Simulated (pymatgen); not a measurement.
# EuFe₂P₂: X-ray and neutron lines compared

EuFe₂P₂ in the tetragonal space group I4/mmm; a = 3.776 Å and c = 10.802 Å (computed by DFT). Both patterns were computed from this one structure by kinematic theory, for Fe Kα radiation (1.9373 Å) and neutrons of 1 Å (nuclear scattering alone). The axis d doesn’t depend on the wavelength, so lines of the same planes stand at the same place.

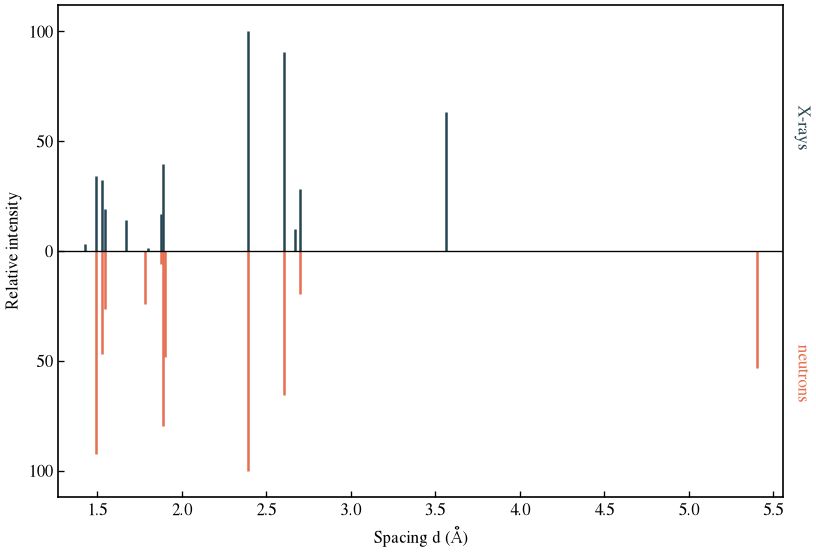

(112), at d = 2.393 Å, is the strongest line with both in the range shown. (116) goes from 34 % with X-rays to 92 % with neutrons. (103) goes from 91 % with X-rays to 65 % with neutrons. X-rays scatter from electrons, so Eu with 63 of them outweighs P with 15, and the atoms' scattering falls off towards small d. Neutrons scatter from nuclei, without such a fall-off, and with scattering lengths that have nothing to do with the number of electrons: 7.2 fm for Eu, 9.4 fm for Fe and 5.1 fm for P. The X-ray pattern was computed with B factors of 0.3 to 0.5 Å², the neutron pattern with the atoms at rest. Both patterns are scaled to their strongest line in the range shown; lines under about 1 % are missing.

Run times and hardware (pymatgen, EuFe2P2), all on 1 thread of Arm Neoverse V1, shared host:

| run | wall time |
| --- | --- |
| X-ray powder pattern | 1.5 s |
| neutron powder pattern | 1.5 s |
